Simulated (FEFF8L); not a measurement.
# CaRhO₃: extended fine structure at the Ca K edge

CaRhO₃, orthorhombic, space group Cmcm (No. 63), with a = 3.113 Å, b = 9.802 Å and c = 7.298 Å. The EXAFS of the Ca atoms was computed with FEFF from the structure: scattering paths within 5 Å, amplitude factor 0.9. Left: the oscillations, weighted by k². Right: the size of their Fourier transform over k from 3 to 14.5 1/Å. Ticks at the foot mark the neighbours' distances.

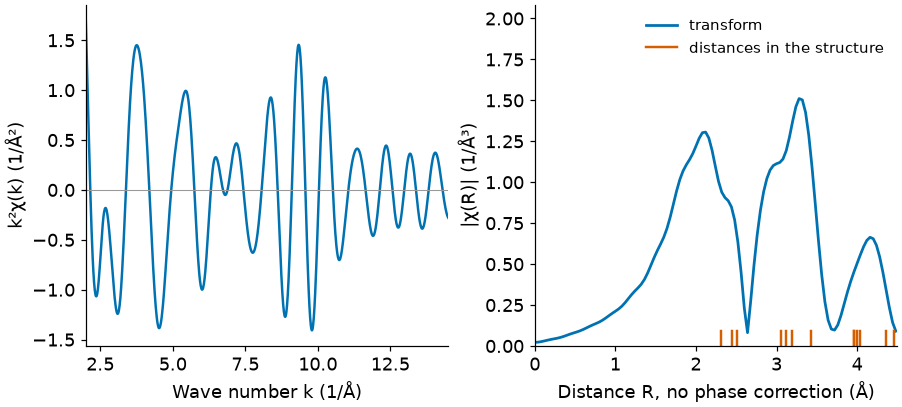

The nearest neighbours are two O at 2.31 Å, six O at 2.44 to 2.51 Å, two Rh at 3.06 Å and two Ca at 3.11 Å. The transform's peaks needn't stand at these distances: no phase correction is made, shells interfere, scattering over several neighbours adds peaks of its own, and a heavy neighbour alone can give two peaks. The highest peak lies at 3.29 Å. Thermal motion is put in for 77 K by a Debye model, whose Debye temperature of 440 K is assumed. As all pairs share one Debye temperature, stiff bonds come out too soft and soft ones too stiff. The cell comes from a calculation, not from diffraction.

Measured cost of this study's runs, whether or not they are used above (FEFF8L, CaRhO3, core hole full), all on 1 thread of Intel Xeon 6975P-C (Granite Rapids), shared host:

| run | wall time |
| --- | --- |
| EXAFS paths | 13 s |
| EXAFS from stored paths | 0.07 s |

Each time is that of one step. Some steps read the files of earlier runs, which need not all be listed here.
